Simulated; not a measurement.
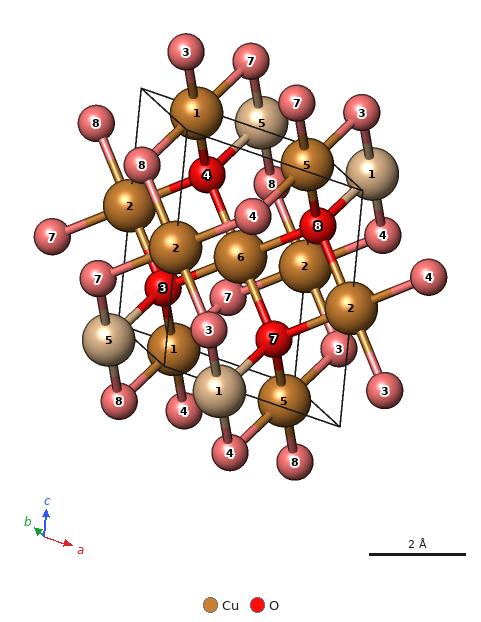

Fig. 1: The structure (ball-and-stick view of the reduced cell, seen slightly off an axis; neighbours outside the cell are drawn fainter; atoms are numbered from 1 in the order of the input). Near neighbours in the crystal (not all of them lie inside the picture): Cu has 4 O at 1.94 Å; O has 4 Cu at 1.94 Å.

## Run report: CuO, single-point calculation

CuO (Cccm, 8 atoms in the cell), computed with DFT r2SCAN, scalar-relativistic, plane waves, PAW, spin-polarised.

The structure derives from an entry of the Crystallography Open Database. Figures and captions count atoms from 1; the log counts them from 0 in places.

### The input
```yaml
crystal:
  lattice:
    - [1.6351233056, -2.041889749, 5.287038539]
    - [1.6351233056, 2.041889749, 5.287038539]
    - [-4.088469211, 0.0, -0.3259038378]
  atoms:
    - { symbol: Cu, position: [-0.2490784954, 0.2509244555, -0.2433272338], spin: 0.63 }
    - { symbol: Cu, position: [0.5009255445, 0.0009284954, 0.0066772338], spin: 0.63 }
    - { symbol: O, position: [0.1259658409, 0.1258841591, -0.3683250002] }
    - { symbol: O, position: [0.3758871093, 0.3759628907, -0.118325] }
    - { symbol: Cu, position: [0.2509215051, 0.7509244547, 0.2566727656], spin: -0.63 }
    - { symbol: Cu, position: [1.0009255453, 0.5009284948, 0.5066772344], spin: -0.63 }
    - { symbol: O, position: [0.6259658409, 0.6258841591, 0.1316750002] }
    - { symbol: O, position: [0.8758871093, 0.8759628906, 0.381675] }
basis:
  ecutwfc: 500
  ecutrho_ratio: 4
kpoints:
  mp_grid: { grid: [10, 10, 10] }
hamiltonian:
  xc: r2scan
scf:
  occupations: { method: gaussian, width: 0.05 }
output:
  forces: true
  stress: true
  eigenvalues: true
  populations: true
  eigenstates:
    kpoints:
      - [0.296875, 0.296875, 0.0]
      - [0.302079759, 0.302079759, -0.013014002]
      - [0.291670241, 0.291670241, 0.013014002]
      - [0.290375463, 0.303374537, 0.0]
      - [0.303374537, 0.290375463, 0.0]
      - [0.313704166, 0.313704166, -0.001037384]
      - [0.280045834, 0.280045834, 0.001037384]
      - [0.295959454, 0.305151187, -0.009202289]
      - [0.297790546, 0.288598813, 0.009202289]
      - [0.312455338, 0.312455338, -0.00993583]
      - [0.281294662, 0.281294662, 0.00993583]
      - [0.304179151, 0.313370884, -0.000733541]
      - [0.289570849, 0.280379116, 0.000733541]
      - [0.305843783, 0.313348802, -0.008112571]
      - [0.287906217, 0.280401198, 0.008112571]
      - [0.3125, -0.317708, 0.0]
      - [0.317704759, -0.312503241, -0.013014002]
      - [0.307295241, -0.322912759, 0.013014002]
      - [0.306000463, -0.311208463, 0.0]
      - [0.318999537, -0.324207537, 0.0]
      - [0.329329166, -0.300878834, -0.001037384]
      - [0.295670834, -0.334537166, 0.001037384]
      - [0.311584454, -0.309431813, -0.009202289]
      - [0.313415546, -0.325984187, 0.009202289]
      - [0.328080338, -0.302127662, -0.00993583]
      - [0.296919662, -0.333288338, 0.00993583]
      - [0.319804151, -0.301212116, -0.000733541]
      - [0.305195849, -0.334203884, 0.000733541]
      - [0.321468783, -0.301234198, -0.008112571]
      - [0.303531217, -0.334181802, 0.008112571]
    e_range: [-1.895124, 1.895124]
magnetization:
  spin_polarized: true
checkpoint:
  read: start.run
  write: ck
  compress: false
  write_wavefunctions: false
  write_every: 100000
```

Run as:
```bash
dft run input.yaml --threads 4 --pin off --max-ram 10240MiB --backend cpu --events-out ev --progress --plain --runs-dir out
```

### The program's output
```
Engine: dft, x86_64-unknown-linux-gnu
Pseudopotentials: kind: paw
Pseudopotential: Cu, paw, valence charge 19, recommended cutoff 500 eV (meta_gga), Cu.paw
Pseudopotential: O, paw, valence charge 6, recommended cutoff 500 eV (meta_gga), O.paw
Functional definition: r2SCAN
  parameter k0 = 0.174
  parameter k1 = 0.065
  parameter a1 = 4.9479
  exchange = r2scan_x(k0 = k0, k1 = k1, a1 = a1)
  correlation = r2scan_c
Crystal: 8 atoms, lattice volume = 86.098 Å³
Basis set: ecut = 500 eV, 2171 PW (Γ), exchange–correlation on 180×180×120 points (64 copies of the dense FFT grid, shifted against one another)
Bands: 62, of which v1, the nominal top of the filled ones, is band 50 counted from 1 (49 counted from 0)
Symmetry: 2 space group operations
Space group: C2 (ITA 5), of the structure as read, at distance tolerance 4.4e-5 Å
Magnetic group: BNS 5.16 (UNI 23), of the structure as read, at distance tolerance 4.4e-5 Å
k-points: 282 of 1000 (time reversal used)
Non-local potential: Cu, projectors of the file, l = 0: 3, l = 1: 2, l = 2: 3, l = 3: 1
Non-local potential: O, projectors of the file, l = 0: 2, l = 1: 2, l = 2: 1
PAW form: soft (Blöchl's): semilocal exchange-correlation on the pseudo side does not see the compensation charge
PAW frozen core: Cu, regenerated for the run's functional (the file was generated under x = pbe(κ = 0.804, μ = 0.2195149727645171), c = pbe(β = 0.06672455060314922))
PAW frozen core: O, regenerated for the run's functional (the file was generated under x = pbe(κ = 0.804, μ = 0.2195149727645171), c = pbe(β = 0.06672455060314922))
PAW one-centre angular grid: Cu, 590 points (default); XC on 160 Gauss nodes
PAW one-centre angular grid: O, 302 points (default); XC on 160 Gauss nodes
Initial density: read from a saved state, or passed on in memory by an earlier SCF of this step, an earlier step, the calling program or the single point that the run made first
Stability of the state it starts from, as read at its close in the collinear treatment: not read, because the mixer in use, unlike msr1, does not test its closes by its own steps (another_mixer); its run was given moments
Starting moments: Σ|m| = 2.52 μB on 4 of 8 sites; this step starts from the density that it was given
Initial wavefunctions: pseudopotential atomic-orbital guess
Functional: x = r2scan, c = r2scan; τ floored in thin density (d = 2e-4 eV/Å³)
the translation (0.5, 0.5, 0.5) carries every atom to within crystal.symmetry.tolerance of an atom of its element with the starting moment reversed, but both spin channels are solved: the run starts from a saved state that isn't shown to keep it, or this solve from the single point that its walk made first
iter 1 solved again at ethr=1.26e-7 eV; its pass at ethr=3.10e-3 eV (dr2=1.26e-4 eV) is discarded
SCF iter   1: F=—  HF=-28794.976047 eV  |F-HF|=—  |Δ(HF+E_count)|=         —  Δρ=4.50e-7 (↑4.48e-7 ↓4.50e-7)  dr2=2.31e-10  dr2_τ=7.22e-12  dr2_m=4.19e-11  M=0.000 μB ∫|m|=3.090 μB  β_m=0.30  ethr=1.26e-7  ⟨swp⟩=3.0  Hψ=205467  notcnv=0
eigensolver tolerance schedule: the retry pair's looser diagonalisation over-reported the residual by 546220.36 of it (diagonalisation noise at an unbounded share of the residual, at the tolerance the schedule requests for it); recorded, not acted on — ethr = c·dr2/N_el stays at c = 1.0e-1
preconditioner: auto → Resta (q_TF=auto, 2.797 Å⁻¹)  ε∞=7.3  [insulator: Δε(μ)=0.401 eV  Ē_g=13.179 eV  σ=0.050 eV  W_gap=1.00  n_scr=32 (ndim 8)  ℏωp=33.0 eV  f_vac=0.049  D(μ)=0.00/eV (n_scr^D=0)  ε∞_Penn≈7.3]
spin=Collinear: Resta preconditioning applied to the charge; magnetization (m = ρ↑ − ρ↓) channel mixes plain (no charge-response kernel on spin).
SCF iter   2: F=—  HF=-28794.976048 eV  |F-HF|=—  |Δ(HF+E_count)|=   1.67e-6  Δρ=3.30e-7 (↑3.30e-7 ↓3.29e-7)  dr2=1.62e-10  dr2_τ=4.95e-12  dr2_m=1.27e-11  M=0.000 μB ∫|m|=3.090 μB  β_m=0.30  ethr=1.00e-12  ⟨swp⟩=6.0  Hψ=127074  notcnv=0  κ⁻¹=1.0e0(r=1)
SCF iter   3: F=-28794.976048 eV  HF=-28794.976048 eV  |F-HF|=3.64e-11  |Δ(HF+E_count)|=  1.82e-11  Δρ=1.74e-7 (↑1.74e-7 ↓1.74e-7)  dr2=3.49e-11  dr2_τ=2.43e-12  dr2_m=5.08e-12  M=0.000 μB ∫|m|=3.090 μB  ethr=1.00e-12  ⟨swp⟩=1.0  Hψ=72192  notcnv=0
SCF 1 converged in 3 iterations: F = -28794.976048 eV  dr2 = 3.49e-11
  greatest PAW one-centre occupation: 1.000 electrons in one spin orbital (limit 2), on the Cu atom at site 1 (counted from 0), in its partial waves of l = 0
this state was not tested for a lower state beside it, because the mixer in use, unlike msr1, does not test its closes by its own steps (another_mixer; see scf.mixing.algorithm and scf.lower_state_search)
NSCF: frozen V_eff on 30 k-points
SCF converged after 3 iterations
Magnetization: 0.0000 μB (50.0000 up, 50.0000 down)
Absolute magnetization: 3.0777 μB (∫|ρ↑−ρ↓|, with the PAW one-centre terms)
Spin contamination: 1.5945 ħ² per cell (⟨S²⟩ above its minimum at these occupations)
Per-site moments (μB) at R_I (Å): [(0.5770412518310516, 0.7982791567373019), (0.5770412518310507, 0.7982791567373012), (-1.0175472068546844e-9, 0.7982919575942521), (5.5378690813521335e-6, 0.7982791567373012), (-0.5770412496449877, 0.7982791573665717), (-0.5770412496449878, 0.7982791573665717), (-1.0175473836714887e-9, 0.7982919575942519), (-5.53602198010292e-6, 0.7982791573665717)]
Free energy (F): -28794.976048 eV
Harris-Foulkes:  -28794.976048 eV  (|F-HF|=3.64e-11)
Internal energy: -28794.976048 eV  (E = F + TS)
E sigma→0 (E₀):  -28794.976048 eV
Fermi energy:    11.207312 eV
--- Per-component energies (eV) ---
  E_band       = -1956.693177
  E_kinetic    = 1886.955417
  E_local      = -20103.493676  (includes V_loc(G=0)·N_el)
  E_nonlocal   = 1759.893375
  E_hartree    = 8711.698510
  E_xc         = -624.065706
  E_vxc        = -912.111450  (∫ρ·V_xc dr)
  E_paw        = -7332.814586  (= ΣΔE_a)
  E_vpaw       = -2072.212455  (= ΣTr[D̂ρ^β])
  E_aug_tail   = 0.004842  (compensation charges beyond the density's cutoff)
  E_vtau       = 60.874583  (kinetic-family band-sum trace: ∫τ·v_τ [+ j·A + Jᵃ·Aᵃ] dr)
  E_ewald      = -13091.822029
  E_core_change = -1.332196  (= ΣΔE_core)
  E_smearing   = -0.000000  (= −TS)
  E_closure    = 0.000000  (closes the sum)
  Σ components = -28794.976048   (vs F -28794.976048, Δ=0.00e0)
--- Forces (eV/Å), atoms counted from 1 ---
  atom   1  Cu    -0.00001374     0.00000148     0.00004931
  atom   2  Cu     0.00001374     0.00000148    -0.00004931
  atom   3  O     -0.00000001     0.00005401    -0.00000001
  atom   4  O     -0.00000000    -0.00005806    -0.00000000
  atom   5  Cu    -0.00001380     0.00000154     0.00004933
  atom   6  Cu     0.00001380     0.00000154    -0.00004933
  atom   7  O      0.00000001     0.00005401     0.00000001
  atom   8  O     -0.00000000    -0.00005802    -0.00000000
  max |Σ_I F_I| component: 2.01e-6 eV/Å
--- Stress (GPa, compression-positive) ---
       -0.022876       0.000000      -0.001359
        0.000000       0.015333       0.000000
       -0.001353       0.000000       0.005096
  P = ⅓ Tr σ = -0.0008 GPa (-0.008 kbar)
--- Band table (eV; the first three rows and the last of 564) ---
  k-point 0 ↑: bands = ["-106.3699", "-106.3697", "-105.2908", "-105.2906", "-62.4724", "-62.4724", "-62.4458", "-62.4428", "-61.5887", "-61.5887", "-61.2116", "-61.2116", "-61.1035", "-61.1035", "-61.0809", "-61.0776", "-9.8177", "-8.4821", "-8.3940", "-8.3934", "2.6286", "4.8664", "4.8707", "4.9962", "5.0065", "5.0656", "5.0683", "5.8350", "5.8386", "6.9486", "7.3619", "7.5401", "7.6369", "7.6386", "7.6796", "7.6803", "8.2239", "8.2289", "8.2349", "8.3017", "8.3262", "8.3287", "8.5420", "8.6845", "8.9634", "8.9853", "9.4523", "9.4753", "10.3654", "10.3668", "12.3539", "12.3635", "12.9443", "15.3797", "15.3797", "17.7999", "19.0628", "22.6728", "22.6734", "23.1907", "23.1915", "25.2142"]
  k-point 1 ↑: bands = ["-106.3699", "-106.3697", "-105.2908", "-105.2906", "-62.4725", "-62.4723", "-62.4457", "-62.4429", "-61.5887", "-61.5886", "-61.2116", "-61.2115", "-61.1036", "-61.1034", "-61.0808", "-61.0777", "-9.7825", "-8.4834", "-8.4494", "-8.3763", "2.7030", "4.7083", "4.7809", "4.9393", "4.9798", "5.2569", "5.2722", "5.7910", "5.8865", "6.8279", "7.1597", "7.5215", "7.5580", "7.6289", "7.7205", "7.7617", "8.1905", "8.2189", "8.2490", "8.3025", "8.3320", "8.4013", "8.6181", "8.7107", "8.9138", "8.9422", "9.4149", "9.4433", "10.1991", "10.5265", "12.2657", "12.3551", "13.1692", "15.1826", "15.7971", "17.8598", "19.0767", "22.6206", "22.6530", "23.1663", "23.2747", "24.9814"]
  k-point 2 ↑: bands = ["-106.3699", "-106.3697", "-105.2908", "-105.2907", "-62.4726", "-62.4722", "-62.4456", "-62.4430", "-61.5888", "-61.5885", "-61.2117", "-61.2115", "-61.1037", "-61.1033", "-61.0807", "-61.0778", "-9.6803", "-8.5515", "-8.4852", "-8.3853", "2.9158", "4.5297", "4.6436", "4.9381", "5.0116", "5.4097", "5.5071", "5.7551", "5.9936", "6.4991", "6.7710", "7.4116", "7.5381", "7.6385", "7.8165", "7.8379", "8.0833", "8.1817", "8.2480", "8.3348", "8.4123", "8.4993", "8.7014", "8.7902", "8.8140", "8.9110", "9.2682", "9.3700", "10.0739", "10.6014", "12.0712", "12.2881", "13.7727", "15.3079", "16.2408", "17.8172", "19.3649", "22.5883", "22.7195", "23.0255", "23.4284", "24.5666"]
  k-point 281 ↓: bands = ["-106.3698", "-106.3697", "-105.2908", "-105.2907", "-62.4728", "-62.4720", "-62.4451", "-62.4436", "-61.5888", "-61.5884", "-61.2119", "-61.2114", "-61.1039", "-61.1031", "-61.0801", "-61.0784", "-9.1045", "-9.1043", "-8.4696", "-8.4531", "3.9083", "4.0543", "4.5018", "4.9770", "5.3147", "5.4386", "5.5556", "5.5744", "5.7170", "5.7263", "6.9037", "6.9396", "7.7060", "7.7204", "7.8091", "7.8964", "8.0856", "8.1264", "8.2122", "8.4296", "8.5235", "8.5681", "8.7072", "8.7912", "8.8399", "8.8906", "9.0646", "9.1796", "9.8724", "10.4380", "11.5858", "12.0938", "15.7974", "15.9936", "16.8928", "17.0275", "22.1948", "22.2161", "22.5349", "22.5870", "23.3602", "23.3939"]
--- Löwdin populations: 8 sites ---
  site symbol       q [e]    m [muB]
     0     Cu     17.9086     0.5019
     1     Cu     17.9086     0.5019
     2      O      6.9720    -0.0000
     3      O      6.9722     0.0000
     4     Cu     17.9086    -0.5019
     5     Cu     17.9086    -0.5019
     6      O      6.9720    -0.0000
     7      O      6.9722    -0.0000
  spilling = 0.004772 (of n_electrons = 100.000000)
```

### File populations.tsv
```
# site	symbol	l	j	q_up	q_dn
# orbitals = lowdin
# n_electrons = 100.000000
# spilling = 0.004772
0	Cu	0_3S	-	0.998577	0.998579
0	Cu	0_4S	-	0.283007	0.299178
0	Cu	1_3P	-	2.999141	2.999265
0	Cu	2_3D	-	4.924517	4.406369
1	Cu	0_3S	-	0.998577	0.998579
1	Cu	0_4S	-	0.283007	0.299178
1	Cu	1_3P	-	2.999141	2.999265
1	Cu	2_3D	-	4.924517	4.406369
2	O	0_2S	-	0.920876	0.920876
2	O	1_2P	-	2.565112	2.565112
3	O	0_2S	-	0.920849	0.920849
3	O	1_2P	-	2.565241	2.565229
4	Cu	0_3S	-	0.998579	0.998577
4	Cu	0_4S	-	0.299178	0.283007
4	Cu	1_3P	-	2.999265	2.999141
4	Cu	2_3D	-	4.406369	4.924517
5	Cu	0_3S	-	0.998579	0.998577
5	Cu	0_4S	-	0.299178	0.283007
5	Cu	1_3P	-	2.999265	2.999141
5	Cu	2_3D	-	4.406369	4.924517
6	O	0_2S	-	0.920876	0.920876
6	O	1_2P	-	2.565112	2.565112
7	O	0_2S	-	0.920849	0.920849
7	O	1_2P	-	2.565229	2.565241
```

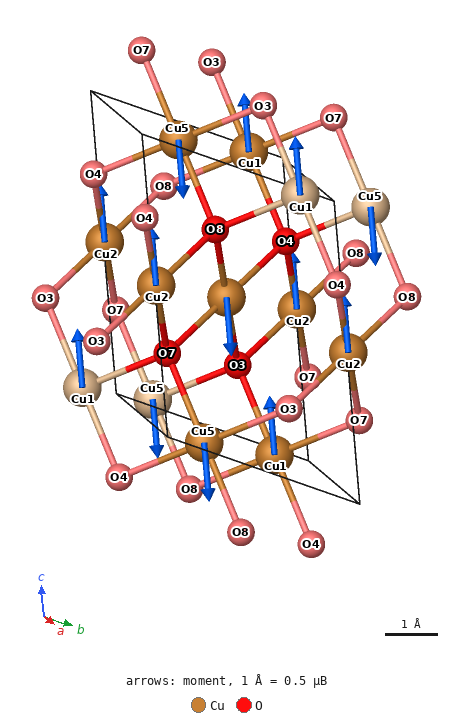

Fig. 2: Magnetic moments of the sites as blue arrows (ball-and-stick view of the reduced cell, seen slightly off an axis; neighbours outside the cell are drawn fainter; atoms are numbered from 1 in the order of the input); small moments hardly show. The run is collinear, so the axis drawn is arbitrary. Site moments: Cu1, Cu2 (0.58 μB); Cu5, Cu6 (−0.58 μB). They are counted near the atoms and needn't add up to the moment of the cell.

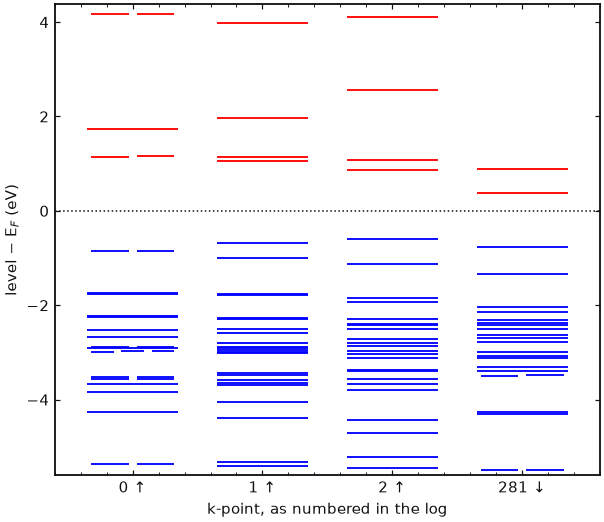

Fig. 3: Kohn–Sham levels near the Fermi level (dotted) at the few k-points that the log prints; levels within 0.02 eV of each other stand side by side. Among these points the highest filled and lowest empty levels are 0.98 eV apart; the gap on the full mesh, 0.40 eV, has an edge at a point that isn't printed.

### Summary

```json
{"quantity": "outcome", "value": "converged"}
{"quantity": "space group (tolerance 0.01 Å)", "value": "Cccm (66)"}
{"quantity": "electrons treated", "value": "100"}
{"quantity": "free energy", "value": "−28794.9760 eV"}
{"quantity": "Fermi energy", "value": "11.207 eV"}
{"quantity": "gap on the k-point mesh", "value": "0.40 eV"}
{"quantity": "net moment of the cell", "value": "0.00 μB"}
{"quantity": "integrated absolute moment", "value": "3.08 μB"}
{"quantity": "pressure", "value": "0.00 GPa"}
{"quantity": "largest force (length of the vector)", "value": "under 0.001 eV/Å"}
{"quantity": "hardware", "value": "4 threads of Intel Xeon @ 2.50GHz (Skylake/Cascade Lake), 12 GiB of memory available, shared host"}
{"quantity": "wall time", "value": "2.7 min (CPU time 10 min)"}
{"quantity": "peak memory", "value": "2.7 GiB"}
```

### Notes

Warnings of the run: the state was not tested for a lower one. Semilocal DFT without U tends to delocalise the d electrons of such compounds and to underestimate the gap.
